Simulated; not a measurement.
**Run report: HfS₂, single-point calculation**

- system: HfS₂ (slab, 6 atoms in the cell)
- method: DFT, LDA, dispersion d3bj, plane waves, PAW, no spin polarisation

The structure derives from a Materials Project entry. Figures and captions count atoms from 1; the log counts them from 0 in places.

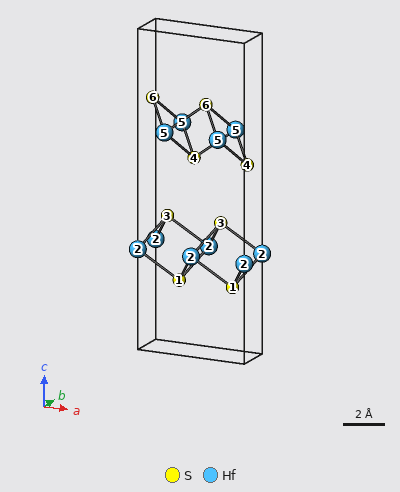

Fig. 1: The structure (ball-and-stick view of the 2 × 1 repeat of the cell, with the vacuum cut short, seen slightly off an axis; atoms are numbered from 1 in the order of the input). An atom can appear more than once, as a periodic image. Near neighbours in the periodic cell (some may lie outside the picture): S has 3 Hf at 2.54 to 2.55 Å; Hf has 6 S at 2.54 to 2.55 Å.

Input
```yaml
crystal:
  lattice:
    - [3.6178935333, 0.0, 0.0]
    - [-1.8089467667, 3.133187708, 0.0]
    - [0.0, 0.0, 44.2445746401]
  atoms:
    - { symbol: S, position: [0.6666666666, 0.3333333333, 0.3998930475] }
    - { symbol: Hf, position: [8.6797e-05, 0.000173594, 0.4327827271] }
    - { symbol: S, position: [0.3333038566, 0.6666077132, 0.4655901334] }
    - { symbol: S, position: [0.8333333333, 0.6666666667, 0.5344098604] }
    - { symbol: Hf, position: [0.5001154378, 0.0002308756, 0.5672172862] }
    - { symbol: S, position: [0.1666948048, 0.3333896096, 0.6001069455] }
  periodic: [true, true, false]
basis:
  ecutwfc: 420
kpoints:
  mp_grid: { grid: [12, 12, 1] }
hamiltonian:
  xc: lda
  dispersion: d3bj
scf:
  occupations: { method: gaussian, width: 0.02 }
  mixing: { preconditioner: ldos }
output:
  forces: true
  eigenvalues: true
  stress: true
```

Command:
```bash
dft run input.yaml --threads 2 --pin off --max-ram 5120MiB --backend cpu --events-out ev --progress --plain --runs-dir out
```

The program's output
```
Warning: the engine holds no damping parameters fitted to this dispersion correction and functional, so the run takes those fitted to pbe (hamiltonian.dispersion, under Limitations)
Engine: dft, aarch64-unknown-linux-gnu
Pseudopotentials: kind: paw
Pseudopotential: S, paw, valence charge 6, recommended cutoff 420 eV (normal), S.paw
Pseudopotential: Hf, paw, valence charge 26, recommended cutoff 420 eV (normal), Hf.paw
Functional definition: SPW92
  exchange = slater_x
  correlation = pw_c
Crystal: 6 atoms, lattice volume = 501.536 Å³
Basis set: ecut = 420 eV, 9639 PW (Γ)
Bands: 46, of which v1, the nominal top of the filled ones, is band 38 counted from 1 (37 counted from 0)
Symmetry: 2 space group operations
Space group: Cm (ITA 8), of the structure as read, at distance tolerance 7.9e-5 Å
k-points: 43 of 144 (time reversal used)
Non-local potential: S, projectors of the file, l = 0: 2, l = 1: 2, l = 2: 2
Non-local potential: Hf, projectors of the file, l = 0: 3, l = 1: 2, l = 2: 2, l = 3: 3
PAW form: soft (Blöchl's): semilocal exchange-correlation on the pseudo side does not see the compensation charge
PAW frozen core: S, regenerated for the run's functional, and the local potential with it (the file was generated under x = pbe(κ = 0.804, μ = 0.2195149727645171), c = pbe(β = 0.06672455060314922))
PAW frozen core: Hf, regenerated for the run's functional, and the local potential with it (the file was generated under x = pbe(κ = 0.804, μ = 0.2195149727645171), c = pbe(β = 0.06672455060314922))
PAW one-centre angular grid: S, 110 points (default); XC on 64 Gauss nodes
PAW one-centre angular grid: Hf, 590 points (default); XC on 64 Gauss nodes
Initial density: superposition of atomic densities (neutral atoms: chi_scale 0, normalization atom), corrected by the library's trained network
Initial wavefunctions: pseudopotential atomic-orbital guess
Functional: x = slater, c = lda
SCF iter   1: F=—  HF=-34442.805758 eV  |F-HF|=—  |Δ(HF+E_count)|=         —  Δρ=3.87e-3  dr2=1.34e-1  ethr=1.77e-3  ⟨swp⟩=13.2  Hψ=11975  notcnv=0  defer=3
SCF iter   2: F=—  HF=-34442.963271 eV  |F-HF|=—  |Δ(HF+E_count)|=   1.58e-1  Δρ=7.04e-3  dr2=8.32e-1  ethr=1.77e-4  ⟨swp⟩=4.7  Hψ=5621  notcnv=0  defer=100
SCF iter   3: F=—  HF=-34442.785575 eV  |F-HF|=—  |Δ(HF+E_count)|=   1.78e-1  Δρ=1.04e-3  dr2=2.89e-2  ethr=1.77e-4  ⟨swp⟩=4.5  Hψ=5359  notcnv=0  defer=100
SCF iter   4: F=—  HF=-34442.780413 eV  |F-HF|=—  |Δ(HF+E_count)|=   5.16e-3  Δρ=5.07e-4  dr2=1.14e-2  ethr=3.80e-5  ⟨swp⟩=3.6  Hψ=4106  notcnv=0  defer=100
SCF iter   5: F=—  HF=-34442.779286 eV  |F-HF|=—  |Δ(HF+E_count)|=   1.13e-3  Δρ=2.36e-4  dr2=2.12e-3  ethr=1.50e-5  ⟨swp⟩=3.2  Hψ=3055  notcnv=0  defer=100
SCF iter   6: F=—  HF=-34442.779068 eV  |F-HF|=—  |Δ(HF+E_count)|=   2.18e-4  Δρ=8.65e-5  dr2=2.29e-4  ethr=2.79e-6  ⟨swp⟩=2.9  Hψ=3308  notcnv=0  defer=98
SCF iter   7: F=—  HF=-34442.779050 eV  |F-HF|=—  |Δ(HF+E_count)|=   1.77e-5  Δρ=2.69e-5  dr2=4.14e-6  ethr=3.01e-7  ⟨swp⟩=2.9  Hψ=3128  notcnv=0  defer=98
SCF iter   8: F=—  HF=-34442.779018 eV  |F-HF|=—  |Δ(HF+E_count)|=   3.24e-5  Δρ=2.03e-5  dr2=1.61e-5  ethr=5.45e-9  ⟨swp⟩=3.1  Hψ=4572  notcnv=0  defer=98
SCF iter   9: F=—  HF=-34442.779016 eV  |F-HF|=—  |Δ(HF+E_count)|=   1.95e-6  Δρ=6.64e-6  dr2=6.26e-7  ethr=5.45e-9  ⟨swp⟩=2.7  Hψ=2763  notcnv=0  defer=98
SCF iter  10: F=-34442.779016 eV  HF=-34442.779016 eV  |F-HF|=4.29e-8  |Δ(HF+E_count)|=   3.04e-7  Δρ=2.26e-6  dr2=4.05e-8  ethr=1.32e-10  ⟨swp⟩=17.6  Hψ=14469  notcnv=0
SCF 1 converged in 10 iterations: F = -34442.779016 eV  dr2 = 4.05e-8
  greatest PAW one-centre occupation: 0.998 electrons in one spin orbital (limit 2), on the Hf atom at site 1 (counted from 0), in its partial waves of l = 3
```

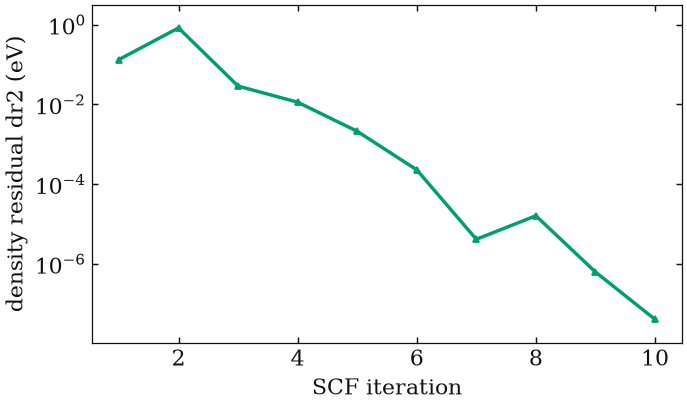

Fig. 2: Convergence of the self-consistent field: density residual dr2 against the SCF iteration. The residual falls unevenly and jumps up by a factor of two or more 2 times on the way down.

```
SCF converged after 10 iterations
Free energy (F): -34442.779016 eV
Harris-Foulkes:  -34442.779016 eV  (|F-HF|=4.29e-8)
Internal energy: -34442.779016 eV  (E = F + TS)
E sigma→0 (E₀):  -34442.779016 eV
Fermi energy:    -5.963473 eV
--- Per-component energies (eV) ---
  E_band       = -1594.442685
  E_kinetic    = 1269.565057
  E_local      = -360214.584406  (includes V_loc(G=0)·N_el)
  E_nonlocal   = -2346.953908
  E_hartree    = 178883.704575
  E_xc         = -978.396534
  E_vxc        = -881.867543  (∫ρ·V_xc dr)
  E_paw        = -15644.842172  (= ΣΔE_a)
  E_vpaw       = 2811.959338  (= ΣTr[D̂ρ^β])
  E_aug_tail   = 0.000003  (compensation charges beyond the density's cutoff)
  E_ewald      = 164584.852304
  E_disp       = -1.651211  (pairwise vdW)
  E_core_change = 5.527275  (= ΣΔE_core)
  E_smearing   = -0.000000  (= −TS)
  E_closure    = 0.000000  (closes the sum)
  Σ components = -34442.779016   (vs F -34442.779016, Δ=0.00e0)
--- Forces (eV/Å), atoms counted from 1 ---
  atom   1  S      0.00000000    -0.00281563     0.57703965
  atom   2  Hf    -0.00000000     0.00482075     0.01835796
  atom   3  S      0.00000000    -0.00201450    -0.39030183
  atom   4  S      0.00000000    -0.00203714     0.39027160
  atom   5  Hf    -0.00000000     0.00482731    -0.01837619
  atom   6  S      0.00000000    -0.00278953    -0.57702851
  max |Σ_I F_I| component: 3.73e-5 eV/Å
--- 2D stress c σ (N/m, compression-positive) ---
       -7.590714       0.000000       0.000000
        0.000000      -7.693036       0.000000
        0.000000       0.000000       0.000000
  P = ½ c Tr σ = -7.6419 N/m
--- Band table (eV; the first three rows and the last of 43) ---
  k-point 0: bands = ["-68.4213", "-68.4212", "-37.1120", "-37.1119", "-37.0039", "-37.0038", "-37.0037", "-37.0036", "-19.4555", "-19.3329", "-18.6258", "-18.5931", "-18.4399", "-18.4398", "-18.4178", "-18.4177", "-18.4177", "-18.4176", "-18.4094", "-18.4093", "-18.4092", "-18.4091", "-18.3990", "-18.3989", "-17.8597", "-17.6978", "-11.0242", "-10.4323", "-9.1924", "-9.1764", "-9.1619", "-9.1473", "-7.8792", "-6.9421", "-6.5822", "-6.5328", "-6.4890", "-6.4459", "-4.6253", "-4.6187", "-4.6119", "-4.6042", "-3.9487", "-3.8115", "-1.2717", "-1.0411"]
  k-point 1: bands = ["-68.4208", "-68.4208", "-37.1093", "-37.1092", "-37.0178", "-37.0177", "-37.0068", "-37.0067", "-19.3775", "-19.2548", "-18.6179", "-18.5865", "-18.4392", "-18.4390", "-18.4168", "-18.4167", "-18.4141", "-18.4135", "-18.4099", "-18.4098", "-18.4094", "-18.4093", "-18.4006", "-18.4005", "-17.8677", "-17.7109", "-10.9335", "-10.3485", "-9.4093", "-9.3001", "-9.1500", "-9.1023", "-7.6455", "-7.0855", "-7.0316", "-6.8084", "-6.7921", "-6.6666", "-4.5901", "-4.5795", "-4.3676", "-4.3329", "-3.8016", "-3.5971", "-1.4445", "-1.3020"]
  k-point 2: bands = ["-68.4196", "-68.4195", "-37.1021", "-37.1019", "-37.0554", "-37.0554", "-37.0153", "-37.0152", "-19.1628", "-19.0413", "-18.5949", "-18.5672", "-18.4371", "-18.4370", "-18.4143", "-18.4142", "-18.4131", "-18.4129", "-18.4101", "-18.4100", "-18.4047", "-18.4046", "-18.3972", "-18.3929", "-17.8899", "-17.7468", "-10.6899", "-10.1394", "-9.7727", "-9.5504", "-9.0480", "-8.9923", "-8.1433", "-8.0265", "-7.3371", "-7.1832", "-7.0681", "-6.6719", "-4.7556", "-4.7496", "-3.8495", "-3.7962", "-3.4519", "-3.1788", "-1.8784", "-1.5214"]
  k-point 42: bands = ["-68.4144", "-68.4144", "-37.1675", "-37.1675", "-37.0905", "-37.0904", "-37.0712", "-37.0711", "-18.5409", "-18.5349", "-18.4873", "-18.4849", "-18.4286", "-18.4285", "-18.4238", "-18.4236", "-18.4184", "-18.4182", "-18.4149", "-18.4147", "-18.4019", "-18.4018", "-17.9374", "-17.8937", "-17.8682", "-17.8600", "-10.6618", "-10.5467", "-10.1484", "-9.9400", "-9.3035", "-9.2108", "-8.8893", "-8.7058", "-8.6631", "-8.4931", "-7.9898", "-7.5682", "-4.1103", "-3.9612", "-3.7016", "-3.4256", "-2.5427", "-2.5068", "-1.3783", "-1.3440"]
```

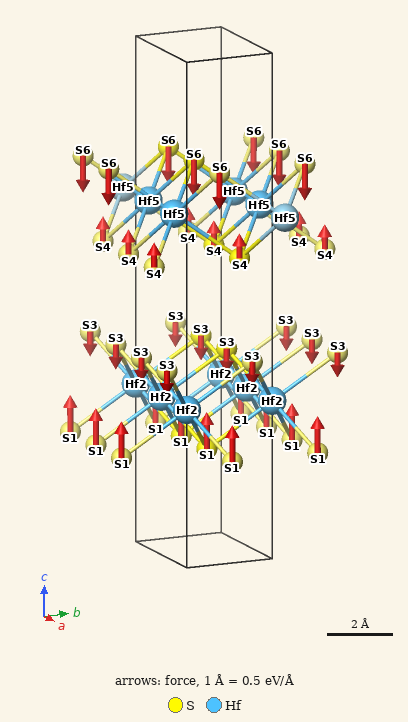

Fig. 3: Forces on the atoms as red arrows (ball-and-stick view of the 2 × 1 repeat of the cell, with the vacuum cut short, seen slightly off an axis; neighbours outside the cell are drawn fainter; atoms are numbered from 1 in the order of the input); the smallest are left out. The largest act on S1, S6 (0.58 eV/Å); S3, S4 (0.39 eV/Å). The geometry is not a stationary point of this energy.

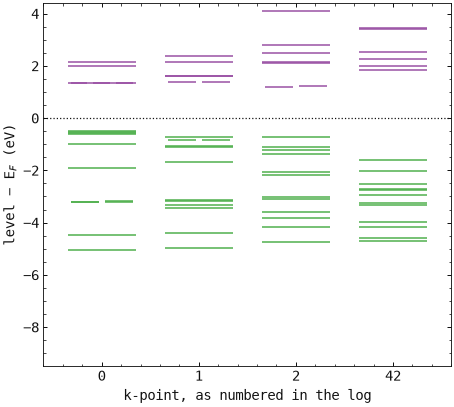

Fig. 4: Kohn–Sham levels near the Fermi level (dotted) at the few k-points that the log prints; levels within 0.02 eV of each other stand side by side. Among these points the highest filled and lowest empty levels are 1.69 eV apart; the gap on the full mesh, 0.96 eV, has an edge at a point that isn't printed.

Summary

| quantity | value |
| --- | --- |
| outcome | converged |
| electrons treated | 76 |
| free energy | −34442.7790 eV |
| Fermi energy | −5.963 eV |
| gap on the k-point mesh | 0.96 eV |
| largest force (length of the vector) | 0.577 eV/Å |
| hardware | 2 threads of Arm Neoverse V2, 24 GiB of memory available, shared host |
| wall time | 62 s (CPU time 2.1 min) |
| peak memory | 1 GiB |

Remarks

Settings chosen away from the usual ones: hamiltonian.xc set to lda (from pbe); scf.mixing.preconditioner set to ldos. Notes on the run: the dispersion correction has no parameters fitted for this combination and takes those fitted for PBE. Spin–orbit coupling is left out, which matters for Hf.
